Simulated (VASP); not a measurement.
# Where the states of FePt lie

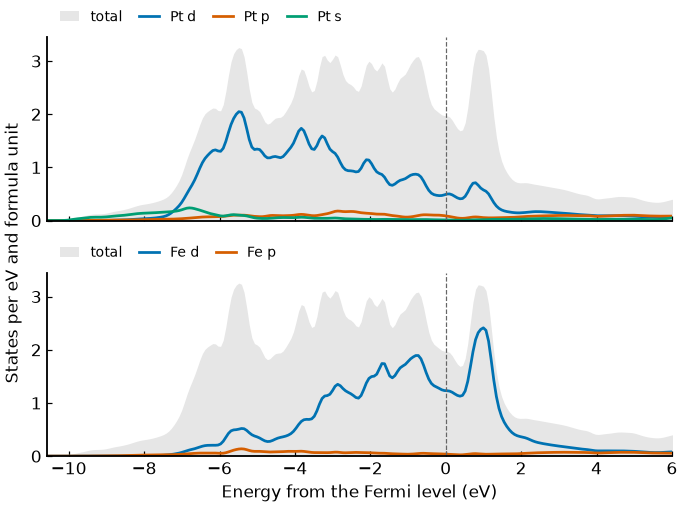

Tetraferroplatinum (FePt) (space group P4/mmm, No. 123); a = 2.678 Å and c = 3.591 Å. Computed with LDA in VASP (12 × 12 × 5 k-points). Moments: Fe 2.6 μB, half of them up and half down, so that they cancel. Other orders can lie lower. The curves are smoothed (Gaussian, σ = 0.1 eV). Projections count the spheres around the atoms, so they don't add up to the total; percentages are shares of the projected part. Zero is the Fermi level.

At the Fermi level lie 2.0 states per eV and formula unit, mainly Fe d (66 %) with Pt d (26 %). The highest peak of filled states in the plot, at about −5.5 eV, is mainly Pt d (68 %) with Fe d (18 %).

The run has no spin–orbit coupling, which matters for Pt. The cell's volume is 7 % below the measured one.

The run (VASP, SCF and DOS, LDA, spin-polarised, FePt, 4 atoms, k-mesh 12×12×5, cutoff 400 eV) took 66 s on 4 MPI ranks of Intel Xeon Platinum 8375C at 2.90GHz (Ice Lake), shared host.
